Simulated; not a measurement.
# Magnetic order in a calculation of MnF₃

MnF₃ in the orthorhombic space group Pbam. Collinear spins, LDA+U. Red arrows stand for moments up, blue ones for moments down; the arrows' direction in space is only a way to draw them. Other atoms are drawn small. Thin lines mark a cell that repeats in the calculation.

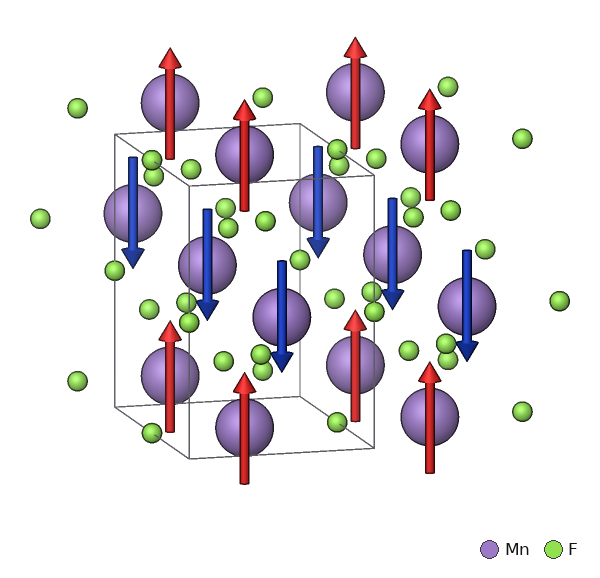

The Mn atoms carry 3.24 μB each, as the program attributes them to the atoms. Counted once each, as many moments point up as down, so the order is antiferromagnetic; the picture shows some atoms more than once. Seen from any one Mn atom, of the 6 Mn at 3.87 Å, 2 are parallel and 4 antiparallel; both Mn at 5.40 Å are parallel; all eight Mn at 5.49 Å are antiparallel. Whether this order is the lowest in energy takes runs of other orders to tell.

Run time: 26 s on 4 threads of Arm Neoverse V1, shared host (SCF, LDA+U, spin-polarised, MnF3, 8 atoms, k-mesh 6×6×8, cutoff 420 eV).
